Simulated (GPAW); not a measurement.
**FeHO2 (P2_1): the O K absorption edge**

What does one-electron theory with a core hole give for the O K edge of FeHO2 (P2_1)?

Method: X-ray absorption from dipole matrix elements to empty bands, plane-wave PAW LDA+U, in GPAW 26.7.0.

## Step 1: Set-up

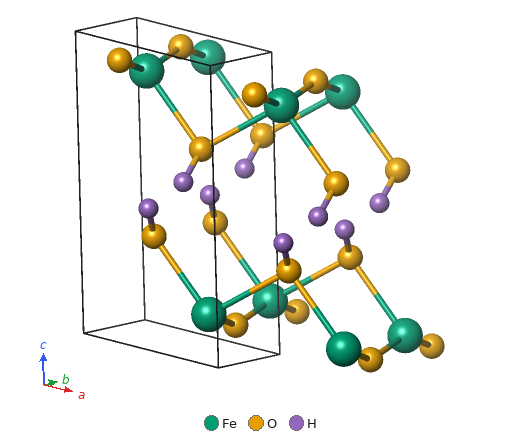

The starting structure, seen slightly off an axis (iron teal, oxygen orange, hydrogen purple). 2×2×1 cells are drawn.

As a file:

```
Fe O H
1.0
     3.05397    0.00000    0.00000
     0.00000    3.93189    0.00000
    -1.52635    0.00000    6.15132
Fe O H
2 4 2
Direct
  0.82306 0.25251 0.14514
  0.17694 0.75251 0.85486
  0.42932 0.25209 0.35896
  0.57068 0.75209 0.64104
  0.20823 0.25042 0.91600
  0.79177 0.75042 0.08400
  0.48230 0.05935 0.46552
  0.51770 0.55935 0.53448
```

## Step 2: The field without a hole

A plain self-consistent run shows whether there is a gap and which moments survive; both decide the set-up of the core-hole run.

File scf.py:

```python
import numpy as np
from ase import Atoms
from ase.parallel import parprint, paropen
from gpaw import GPAW, PW, FermiDirac, Mixer, MixerDif, setup_paths
from gpaw.test import gen
setup_paths.insert(0, '.')
gen('O', name='nch1s', xcname='LDA', corehole=(1, 0, 0), write_xml=True)
from gpaw.mpi import world
world.barrier()

atoms = Atoms('Fe2O4H2',
    cell=[[3.05396815, 0, 0],
     [0, 3.93189052, 0],
     [-1.52634632, 0, 6.15132029]],
    scaled_positions=[[0.82305606, 0.25250515, 0.14513776],
     [0.17694394, 0.75250515, 0.85486224],
     [0.42932454, 0.2520876, 0.35895852],
     [0.57067546, 0.7520876, 0.64104148],
     [0.2082264, 0.25041639, 0.91600252],
     [0.7917736, 0.75041639, 0.08399748],
     [0.48230278, 0.05935386, 0.46552157],
     [0.51769722, 0.55935386, 0.53447843]],
    magmoms=[4.0, -4.0, 0.0, 0.0, 0.0, 0.0, 0.0, 0.0],
    pbc=True)
atoms.calc = calc = GPAW(legacy_gpaw=True, mode=PW(500, force_complex_dtype=True), xc='LDA', setups={'Fe': ':d,4', 2: 'nch1s'},
    kpts={'size': (6, 4, 3), 'gamma': True}, occupations=FermiDirac(0.05),
    charge=0, mixer=MixerDif(0.05, 8, 50), maxiter=150,
    convergence={'density': 0.0001, 'eigenstates': 1e-6}, txt='scf.txt')
energy = atoms.get_potential_energy() + calc.get_reference_energy()
ef = calc.get_fermi_level()
out = dict(energy=energy, fermi=ef, forces=atoms.get_forces().tolist(), magmoms=atoms.get_magnetic_moments().tolist())
parprint(f'all-electron energy {energy:.4f} eV, Fermi level {ef:.4f} eV')
ev = np.array([[calc.get_eigenvalues(k, s) for k in range(len(calc.get_ibz_k_points()))] for s in range(calc.get_number_of_spins())])
out['homo'], out['lumo'], out['counts'] = ev[ev < ef].max(), ev[ev > ef].min(), sorted(set((ev < ef).sum((0, 2)).tolist()))
out['filled'] = (ev[:, 0] < ef).sum(1).tolist()
import json
with paropen('out.json', 'w') as f:
    json.dump(out, f)
```

Launch:

```
$ OMP_NUM_THREADS=1 mpirun -n 4 gpaw python scf.py
```

Numbers of over 12 decimals in the logs are rounded to 6 here.

What it wrote:

```text
Input parameters:
  convergence: {density: 0.0001,
                eigenstates: 1e-06}
  kpts: {gamma: True,
         size: (6, 4, 3)}
  maxiter: 150
  mixer: {backend: pulay,
          beta: 0.05,
          method: difference,
          nmaxold: 8,
          weight: 50}
  mode: {ecut: 500.0,
         force_complex_dtype: True,
         name: pw}
  occupations: {fixmagmom: False,
                name: fermi-dirac,
                width: 0.05}
  setups: {2: nch1s,
           Fe: :d,4}

Initialize ...

[... PAW data sets ...]

Reference energy: -77251.768931  # eV

Spin-polarized calculation.
Initial magnetic moment: 0.000000

[... convergence settings ...]
Symmetries present (total): 1
  [... symmetry matrices ...]

72 k-points: 6 x 4 x 3 Monkhorst-Pack grid + [1/12,1/8,0.000000]
38 k-points in the irreducible part of the Brillouin zone
       k-points in crystal coordinates                weights
   0:     0.00000000    0.00000000    0.00000000          1/72
   1:     0.00000000    0.00000000    0.33333333          2/72
   2:     0.00000000    0.25000000   -0.33333333          2/72
   3:     0.00000000    0.25000000    0.00000000          2/72
   4:     0.00000000    0.25000000    0.33333333          2/72
   5:     0.00000000    0.50000000    0.00000000          1/72
   6:     0.00000000    0.50000000    0.33333333          2/72
   7:     0.16666667   -0.25000000   -0.33333333          2/72
   8:     0.16666667   -0.25000000    0.00000000          2/72
   9:     0.16666667   -0.25000000    0.33333333          2/72
          ...
  37:     0.50000000    0.50000000    0.33333333          2/72

Wave functions: Plane wave expansion
  Cutoff energy: 500.000 eV
  Number of coefficients (min, max): 1852, 1906
  Pulay-stress correction: 0.000000 eV/Ang^3 (de/decut=0.000000)
  Using FFTW library
  Wavefunction extrapolation:
    Improved wavefunction reuse through dual PAW basis

Occupation numbers: Fermi-Dirac:
  width: 0.0500  # eV

Eigensolver
   Davidson(niter=2)

Densities:
  Coarse grid: 16*21*35 grid
  Fine grid: 32*42*70 grid
  Total Charge: 0.000000

Density mixing:
  Method: difference
  Backend: pulay
  Linear mixing parameter: 0.05
  old densities: 8
  Width of damping distribution: 1.1
  Damping of long wavelength oscillations: 50

[... Hamiltonian set-up ...]
Number of atoms: 8
Number of atomic orbitals: 36
Number of bands in calculation: 30
Number of valence electrons: 42
Bands to converge: occupied

... initialized

Initializing position-dependent things.

Density initialized from atomic densities
Creating initial wave functions:
  30 bands from LCAO basis set

         Fe
       O
            O
            H

           H
               Fe

Atomic positions and initial magnetic moments

Positions:
   0 Fe     2.292057    0.992823    0.892789    ( 0.0000,  0.0000,  4.0000)
   1 Fe    -0.764435    2.958768    5.258531    ( 0.0000,  0.0000, -4.0000)
   2 O      0.763248    0.991181    2.208069    ( 0.0000,  0.0000,  0.0000)
   3 O      0.764373    2.957126    3.943251    ( 0.0000,  0.0000,  0.0000)
   4 O     -0.762220    0.984610    5.634625    ( 0.0000,  0.0000,  0.0000)
   5 O      2.289842    2.950555    0.516695    ( 0.0000,  0.0000,  0.0000)
   6 H      0.762390    0.233373    2.863572    ( 0.0000,  0.0000,  0.0000)
   7 H      0.765232    2.199318    3.287748    ( 0.0000,  0.0000,  0.0000)

Unit cell:
           periodic     x           y           z      points  spacing
  1. axis:    yes    3.053968    0.000000    0.000000    16     0.1853
  2. axis:    yes    0.000000    3.931891    0.000000    21     0.1872
  3. axis:    yes   -1.526346    0.000000    6.151320    35     0.1758

  Lengths:   3.053968   3.931891   6.337860
  Angles:   90.000000 103.935527  90.000000

Effective grid spacing dv^(1/3) = 0.1845

iter:   1   -61.669907                   +0.0000
iter:   2   -60.544411   -0.80  -0.87    +0.0000
iter:   3   -56.171865   -0.32  -0.91    +0.0000
iter:   4   -56.547698   -1.54  -1.31    +0.0000
iter:   5   -56.461517   -2.07  -1.18    +0.0000
iter:   6   -55.958780   -1.17  -1.35    -0.0000
iter:   7   -55.868662   -1.97  -1.84    +0.0000
iter:   8   -55.956092   -2.58  -2.19    -0.0000
iter:   9   -55.998025   -2.65  -2.41    -0.0000
iter:  10   -56.000766   -3.23  -2.62    -0.0000
iter:  11   -56.009825c  -2.99  -2.62    +0.0000
iter:  12   -56.006291c  -4.32  -2.44    -0.0000
iter:  13   -55.999763c  -3.33  -2.50    +0.0000
iter:  14   -55.998183c  -3.64  -2.70    +0.0000
iter:  15   -55.999258c  -4.16  -3.21    +0.0000
iter:  16   -55.998489c  -4.91  -2.92    +0.0000
iter:  17   -55.999556c  -4.64  -2.83    +0.0000
iter:  18   -55.999506c  -5.48  -2.99    +0.0000
iter:  19   -55.998931c  -5.12  -3.01    -0.0000
iter:  20   -55.998960c  -6.24c -3.21    +0.0000
iter:  21   -55.998949c  -6.28c -3.19    +0.0000
iter:  22   -55.998661c  -5.14  -3.24    -0.0000
iter:  23   -55.998647c  -6.07c -3.54    -0.0000
iter:  24   -55.998607c  -6.13c -3.59    -0.0000
iter:  25   -55.998615c  -5.96  -3.54    -0.0000
iter:  26   -55.998626c  -6.24c -3.93    +0.0000
iter:  27   -55.998618c  -6.62c -3.89    +0.0000
iter:  28   -55.998611c  -6.22c -3.99    +0.0000
iter:  29   -55.998611c  -7.14c -4.38c   +0.0000

Converged after 29 iterations.

Dipole moment: (0.000000, -1.005240, 0.000001) |e|*Ang

Total magnetic moment: (0.000000, 0.000000, 0.000000)
Local magnetic moments:
   0 Fe ( 0.000000,  0.000000,  4.183677)
   1 Fe ( 0.000000,  0.000000, -4.183675)
   2 O  ( 0.000000,  0.000000,  0.117257)
   3 O  ( 0.000000,  0.000000, -0.117258)
   4 O  ( 0.000000,  0.000000, -0.007750)
   5 O  ( 0.000000,  0.000000,  0.007749)
   6 H  ( 0.000000,  0.000000,  0.003106)
   7 H  ( 0.000000,  0.000000, -0.003106)

Energy contributions relative to reference atoms: (reference = -77251.768931)

Kinetic:        +50.125287
Potential:      -46.091502
External:        +0.000000
XC:             -60.247787
Entropy (-ST):   -0.000000
Local:           +0.215391
SIC:             +0.000000
--------------------------
Free energy:    -55.998611
Extrapolated:   -55.998611

Spin contamination: 4.589620 electrons
Showing only first 2 kpts
                      Up                     Down
 Kpt  Band  Eigenvalues  Occupancy  Eigenvalues  Occupancy
  0    19      2.51580    1.00000      2.51579    1.00000
  0    20      3.57861    1.00000      3.57862    1.00000
  0    21      5.42487    0.00000      5.42487    0.00000
  0    22      5.59689    0.00000      5.59689    0.00000

  1    19      2.57291    1.00000      2.57292    1.00000
  1    20      3.54749    1.00000      3.54750    1.00000
  1    21      5.42269    0.00000      5.42269    0.00000
  1    22      5.59694    0.00000      5.59694    0.00000

Fermi level: 4.66764

Gap: 1.402 eV
Transition (v -> c):
  (s=1, k=37, n=20, [0.50, 0.50, 0.33]) -> (s=1, k=5, n=21, [0.00, 0.50, 0.00])
Direct/indirect transitions are different
Direct gap: 1.740 eV
Transition at: (s=1, k=5, n=20, [0.00, 0.50, 0.00])

Forces in eV/Ang:
  0 Fe   -0.01372   -0.01640    0.10003
  1 Fe    0.01372   -0.01624   -0.10000
  2 O     0.00959    0.63628   -0.55914
  3 O    -0.00959    0.65285    0.55907
  4 O    -0.00530    0.00064    0.33791
  5 O     0.00530    0.01110   -0.33792
  6 H     0.00346   -0.63518    0.53768
  7 H    -0.00346   -0.63503   -0.53761
Scalar-relativistic atomic LDA calculation for O (Oxygen, Z=8)
Core hole in 1s state (1s occupation: 2.0)
300 radial gridpoints.
|------------------------------------------------|
|------------------------------------------------|
[... the atom generator's iteration count ...]

Energy contributions:
-------------------------
Kinetic:      +74.266897
XC:            -7.772280
Potential:   -141.018865
-------------------------
Total:        -74.524248

state      eigenvalue         ekin         rmax
-----------------------------------------------
1s^2.0 :   -18.772897    28.821965        0.130
2s^2.0 :    -0.872866     3.204810        0.874
2p^4.0 :    -0.337925     2.553337        0.813
-----------------------------------------------
(units: Bohr and Hartree)

Generating PAW setup
Kinetic energy of the core from tauc = 57.689706
Cutoffs:
rc(s)=1.300
rc(p)=1.130
rc(d)=1.170
rc(vbar)=1.300
rc(comp)=1.260
rc(nct)=1.300

Kinetic energy of the core states: 57.643930
Charge: 0.0
Core electrons: 2.0
Valence electrons: 6.0
Pseudo-core charge: 0.000776
Shape function alpha=6.299
Pseudo-electron charge 5.666261
state    eigenvalue         norm
--------------------------------
2s(2) :    -0.872866     1.079797
*s    :     0.127134
2p(4) :    -0.337925     0.876472
*p    :     0.662075
*d    :     0.000000
--------------------------------

Diagonalizing with gridspacing h=0.050

state   all-electron     PAW
-------------------------------
2s:      -0.872866    -0.873954
2p:      -0.337925    -0.341740
*d:                    0.050276
*f:                    0.077289
-------------------------------
all-electron energy -77307.7675 eV, Fermi level 4.6676 eV
```

Run time: 34 s. Hardware: 4 MPI ranks of Intel Xeon Platinum 8375C at 2.90GHz (Ice Lake), shared host; peak memory 0.26 GiB.

The mesh shows a gap of 1.40 eV, so the hole is first treated in a charged cell, without the excited electron.

Site moments (μB): 4.18, -4.18, 0.12, -0.12, -0.01, 0.01, 0.00, 0.00.

## Step 3: Spectrum without a core hole, O atom 3

Without a hole the spectrum is the empty density of states of the right symmetry on the absorber, weighted by matrix elements. It needs only the small cell and serves as the baseline. The data set with a hole of occupation 0 only carries the core orbital.

The absorber has 1 H at 1.00 Å, 1 H at 1.62 Å and 2 Fe at 2.01 Å (distorted tetrahedral, site symmetry 1).

File xas.py:

```python
import numpy as np
from ase import Atoms
from ase.parallel import parprint, paropen
from gpaw import GPAW, PW, FermiDirac, Mixer, MixerDif, setup_paths
from gpaw.test import gen
setup_paths.insert(0, '.')
gen('O', name='nch1s', xcname='LDA', corehole=(1, 0, 0), write_xml=True)
from gpaw.mpi import world
world.barrier()

atoms = Atoms('Fe2O4H2',
    cell=[[3.05396815, 0, 0],
     [0, 3.93189052, 0],
     [-1.52634632, 0, 6.15132029]],
    scaled_positions=[[0.82305606, 0.25250515, 0.14513776],
     [0.17694394, 0.75250515, 0.85486224],
     [0.42932454, 0.2520876, 0.35895852],
     [0.57067546, 0.7520876, 0.64104148],
     [0.2082264, 0.25041639, 0.91600252],
     [0.7917736, 0.75041639, 0.08399748],
     [0.48230278, 0.05935386, 0.46552157],
     [0.51769722, 0.55935386, 0.53447843]],
    magmoms=[4.0, -4.0, 0.0, 0.0, 0.0, 0.0, 0.0, 0.0],
    pbc=True)
atoms.calc = calc = GPAW(legacy_gpaw=True, mode=PW(500, force_complex_dtype=True), xc='LDA', setups={'Fe': ':d,4', 2: 'nch1s'},
    kpts={'size': (6, 4, 3), 'gamma': True}, occupations=FermiDirac(0.02),
    charge=0, mixer=MixerDif(0.05, 8, 50), maxiter=150,
    convergence={'density': 0.0001, 'eigenstates': 1e-6}, txt='scf.txt')
energy = atoms.get_potential_energy() + calc.get_reference_energy()
ef = calc.get_fermi_level()
out = dict(energy=energy, fermi=ef, forces=atoms.get_forces().tolist(), magmoms=atoms.get_magnetic_moments().tolist())
parprint(f'all-electron energy {energy:.4f} eV, Fermi level {ef:.4f} eV')
ev = np.array([[calc.get_eigenvalues(k, s) for k in range(len(calc.get_ibz_k_points()))] for s in range(calc.get_number_of_spins())])
out['homo'], out['lumo'], out['counts'] = ev[ev < ef].max(), ev[ev > ef].min(), sorted(set((ev < ef).sum((0, 2)).tolist()))
out['filled'] = (ev[:, 0] < ef).sum(1).tolist()

from ase.units import Ha
from gpaw.xas import dipole_matrix_elements
nb = int(calc.get_number_of_electrons() / 2) + 57
top, nb = nb, nb + 8 + nb // 12
nscf = calc.fixed_density(kpts={'size': (5, 4, 3), 'gamma': True}, nbands=nb,
    convergence={'bands': top, 'eigenstates': 5e-3}, maxiter=60, txt='nscf.txt')
cell = atoms.cell.array
ops = [cell.T @ U.T @ np.linalg.inv(cell.T) for U in nscf.wfs.kd.symmetry.op_scc]
filled = [21, 21]  # bands filled in the ground state, by spin
E = np.arange(-25, 34, 0.1)
fwhm = np.interp(E, [4, 25], [0.9, 3.5])
Y, X, zero, highest = 0, 0, 1e9, 1e9
for spin in range(nscf.get_number_of_spins()):
    wfs = nscf.wfs
    mine = wfs.bd.get_slice()  # this rank's bands
    A = dipole_matrix_elements(wfs.setups[2])
    eps = np.zeros((wfs.kd.nibzkpts, nb))
    d = np.zeros((3, A.shape[1], wfs.kd.nibzkpts, nb), complex)
    for kpt in wfs.kpt_u:
        if kpt.s == spin and 2 in kpt.P_ani:
            eps[kpt.k, mine] = kpt.eps_n * Ha
            d[:, :, kpt.k, mine] = (kpt.weight * wfs.nspins / 2) ** 0.5 * np.inner(A, kpt.P_ani[2])
    world.sum(eps)
    world.sum(d)
    T = np.einsum('amkn,bmkn->abkn', d, d.conj()).real
    T = sum(np.einsum('ai,ijkn,bj->abkn', R, T, R) for R in ops) / len(ops)
    empty = np.ones_like(eps, bool) & (np.arange(nb) >= filled[spin])
    zero, highest = min(zero, eps[empty].min()), min(highest, eps[:, top - 1].min())
    lines = [(eps, T, empty)] if spin == 0 else lines + [(eps, T, empty)]
for eps, T, empty in lines:
    f = np.einsum('aakn->akn', T).reshape(3, -1)
    x = eps.ravel() - zero
    w = np.interp(x, E, fwhm) / 2.35482
    g = np.exp(-0.5 * ((E[:, None] - x) / w) ** 2) / (w * (2 * np.pi) ** 0.5)
    Y = Y + (f * empty.ravel()) @ g.T
    X = X + (f * ~empty.ravel()) @ g.T
out.update(E=E.round(2).tolist(), xas=Y.tolist(), xes=X.tolist(), zero=zero, valid=highest - zero, nk=len(eps), nb=nb)
for i in range(0, len(E), 10):
    parprint(f'{E[i]:7.2f}', *(f'{v:10.3e}' for v in Y[:, i]))
import json
with paropen('out.json', 'w') as f:
    json.dump(out, f)
```

Launch:

```
$ OMP_NUM_THREADS=1 mpirun -n 4 gpaw python xas.py
```

What it wrote:

```text
Input parameters:
  convergence: {density: 0.0001,
                eigenstates: 1e-06}
  kpts: {gamma: True,
         size: (6, 4, 3)}
  maxiter: 150
  mixer: {backend: pulay,
          beta: 0.05,
          method: difference,
          nmaxold: 8,
          weight: 50}
  mode: {ecut: 500.0,
         force_complex_dtype: True,
         name: pw}
  occupations: {fixmagmom: False,
                name: fermi-dirac,
[...]
2s:      -0.872866    -0.873954
2p:      -0.337925    -0.341740
*d:                    0.050276
*f:                    0.077289
-------------------------------
all-electron energy -77307.7676 eV, Fermi level 4.4665 eV
 -25.00 2.599e-252 3.493e-252 2.481e-252
 -24.00 1.555e-242 2.072e-242 1.446e-242
 -23.00 5.922e-233 7.816e-233 5.365e-233
 -22.00 1.437e-223 1.876e-223 1.266e-223
[...]
32.00  2.166e-04  1.838e-04  1.377e-04
  33.00  2.104e-04  1.984e-04  1.374e-04
[key lines of the parts left out:]
Converged after 27 iterations.
Dipole moment: (-0.000004, -1.005272, 0.000009) |e|*Ang
Free energy:    -55.998628
Fermi level: 4.46649
```

Wall time 52 s (4 MPI ranks); peak memory 0.37 GiB; 3.5 min of CPU time.

The O K spectrum, O atom 3, no core hole (energy from the lowest empty level; intensity scaled to a mean of 1 over the first 20 eV; polarised curves are means over the symmetry-equivalent atoms):

| E (eV) | isotropic | ε ∥ x | ε ∥ y | ε ∥ z |
| --- | --- | --- | --- | --- |
| -2.0 | 0.00 | 0.00 | 0.00 | 0.00 |
| -0.5 | 0.04 | 0.01 | 0.06 | 0.04 |
| 1.0 | 0.72 | 0.79 | 0.62 | 0.76 |
| 2.5 | 0.25 | 0.47 | 0.05 | 0.24 |
| 4.0 | 0.15 | 0.19 | 0.15 | 0.12 |
| 5.5 | 0.45 | 0.49 | 0.37 | 0.47 |
| 7.0 | 1.12 | 1.46 | 1.02 | 0.87 |
| 8.5 | 1.27 | 1.80 | 1.16 | 0.85 |
| 10.0 | 2.19 | 1.98 | 2.23 | 2.34 |
| 11.5 | 2.56 | 1.44 | 3.18 | 3.06 |
| 13.0 | 1.69 | 0.84 | 1.88 | 2.34 |
| 14.5 | 0.95 | 0.55 | 1.11 | 1.19 |
| 16.0 | 0.69 | 0.80 | 0.59 | 0.66 |
| 17.5 | 0.51 | 0.80 | 0.32 | 0.42 |
| 19.0 | 0.45 | 0.49 | 0.42 | 0.44 |
| 20.5 | 0.48 | 0.36 | 0.62 | 0.47 |
| 22.0 | 0.52 | 0.47 | 0.60 | 0.50 |
| 23.5 | 0.55 | 0.62 | 0.53 | 0.51 |
| 25.0 | 0.53 | 0.65 | 0.48 | 0.46 |
| 26.5 | 0.50 | 0.63 | 0.43 | 0.43 |
| 28.0 | 0.53 | 0.68 | 0.46 | 0.46 |
| 29.5 | 0.70 | 0.89 | 0.63 | 0.58 |
| 31.0 | 0.92 | 1.14 | 0.89 | 0.74 |

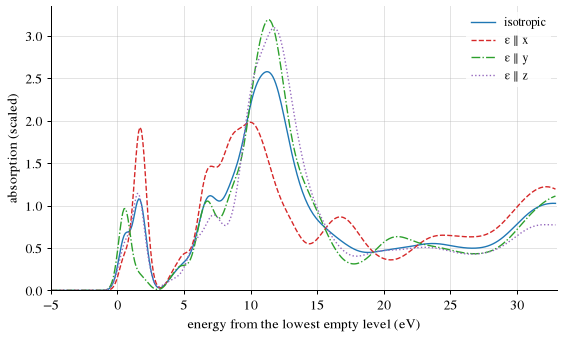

The O K edge, O atom 3, no core hole: main maxima at 1.6, 7.0 and 11.2 eV.

Main maxima below 24 eV (height): 1.6 eV (1.08), 7.0 eV (1.12), 11.2 eV (2.58) and 23.7 eV (0.55). A K edge sees empty p states; the first features are O p mixed into the empty d states of the Fe neighbours, and the broad ones above probably into the cations' higher empty bands.

The same matrix elements for filled bands give the O K emission of O atom 3 (ground-state approximation; energy from the lowest empty level, largest value 1):

| E (eV) | emission |
| --- | --- |
| -24.0 | 0.00 |
| -22.5 | 0.00 |
| -21.0 | 0.01 |
| -19.5 | 0.01 |
| -18.0 | 0.00 |
| -16.5 | 0.00 |
| -15.0 | 0.00 |
| -13.5 | 0.00 |
| -12.0 | 0.00 |
| -10.5 | 0.01 |
| -9.0 | 0.36 |
| -7.5 | 0.45 |
| -6.0 | 0.35 |
| -4.5 | 0.80 |
| -3.0 | 0.72 |
| -1.5 | 0.07 |
| 0.0 | 0.00 |
| 1.5 | 0.00 |
| 3.0 | 0.00 |

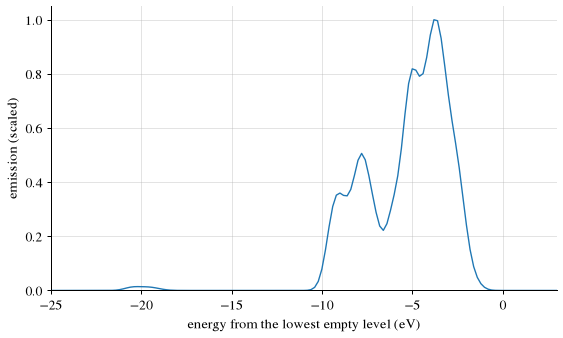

X-ray emission from the filled bands.

Emission maxima: -7.8 eV (0.51) and -3.8 eV (1.00).

(Continued in part 2 of 4.)

[Banner, clock and machine lines of the logs are left out without a mark of their own.]

[Logs are printed without paths, hosts, clocks, repeated set-up lines and the standing remarks that a program may print on its own settings, such as how far it seeks lower states.]

[Hosts, paths, dates, database ids (printed as entryN), source tags and the programs' standing remarks are cut or masked in the printed files.]

[Lists of maxima count a maximum above −3 eV only where it reaches 4 % of the highest in the window and stands out from its surroundings by 2 % of it (1.5 % where it reaches 55 %); shoulders and weaker maxima are passed over, and of the rest the first, up to two pre-edge ones and the few strongest are named.]
